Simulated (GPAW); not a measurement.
# A resonance of the Ti K edge of BaTiO3 (P4mm) against bond length

The cell was scaled uniformly, with the atoms at fixed fractional places, and the Ti K spectrum of atom 2 (1 O at 1.89 Å, 4 O at 2.00 Å and 1 O at 2.13 Å (distorted octahedral, site symmetry 4mm) at V × 1) was computed each time (GPAW, LDA, full core hole (charged cell), 10-atom cell with 5.7 Å between holes, 6×6×6 k points, dipole transitions, Gaussian full width 0.94 eV up to 4 eV, rising linearly to 3.5 eV at 25 eV). One of the maxima over 12 eV that can be followed through the series is drawn at random; its energy counts from each run's own zero, the lowest empty level, and is refined by a parabola through three grid points.

| volume | nearest distance R (Å) | maximum (eV) |
| --- | --- | --- |
| V × 0.94 | 1.854 | 20.21 |
| V × 0.97 | 1.873 | ? |
| V × 1 | 1.892 | 19.64 |
| V × 1.03 | 1.911 | 19.34 |
| V × 1.06 | 1.930 | 19.04 |

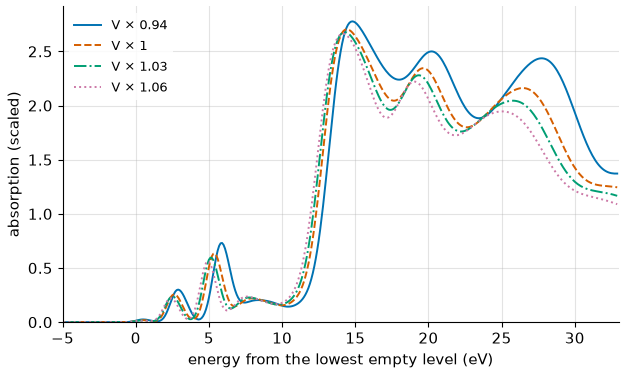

The spectra of the runs whose value is given.

The database entry behind the starting cell differs from later determinations by our own check (c/a about 0.6 % short), so it need not match the best structure at ambient conditions.

A scattering resonance should follow E = a + b/R². Fit this to the given rows and predict the maximum at V × 0.97.

With x = 1/R²: 0.29092, 0.27936, 0.27383 and 0.26846 Å⁻², mean 0.27814; the mean of E is 19.557 eV. Σ(x − x̄)(E − Ē) = 0.01439 and Σ(x − x̄)² = 0.0002771, so b = 51.9 eV Å² and a = 19.557 − 51.9 × 0.27814 = 5.12 eV. The line passes the given rows within 0.02 eV. At R = 1.873 Å, x = 0.28505 and E = 19.92 eV. The run gives 19.93 eV: the interpolation misses by -0.01 eV, against a total move of 1.17 eV over the series. The offset a shouldn't be read as the rule's energy origin: the zero itself moves with volume. Over so small a range of R any smooth trend fits this form. Quadrupole 1s→3d transitions, which feed the pre-edge, are not in the dipole spectrum. The holes are only 5.7 Å apart, so the shape is probably not converged with cell size; no larger cell was run here.

Wall times in the study that this comes from, which may hold more runs than are used here (GPAW, LDA, BaTiO3, cutoff 500 eV), all on 4 MPI ranks of Arm Neoverse V2, shared host:

| run | atoms | k-mesh | spectrum's k-mesh | empty bands | core hole | wall time |
| --- | --- | --- | --- | --- | --- | --- |
| SCF | 5 | 6×6×6 | – | – | – | 12 s |
| core-level spectrum | 10 | 4×4×4 | 6×6×6 | 90 | FCH | 2.1 min |
| core-level spectrum | 10 | 4×4×4 | 6×6×6 | 85 | FCH | 1.7 min |
| core-level spectrum | 10 | 4×4×4 | 6×6×6 | 87 | FCH | 2 min |
| core-level spectrum | 10 | 4×4×4 | 6×6×6 | 92 | FCH | 2.1 min |
| core-level spectrum | 10 | 4×4×4 | 6×6×6 | 94 | FCH | 2.2 min |

[Hosts, paths, dates, database ids (printed as entryN), source tags and the programs' standing remarks are cut or masked in the printed files.]

[Lists of maxima count a maximum above −3 eV only where it reaches 4 % of the highest in the window and stands out from its surroundings by 2 % of it (1.5 % where it reaches 55 %); shoulders and weaker maxima are passed over, and of the rest the first, up to two pre-edge ones and the few strongest are named.]
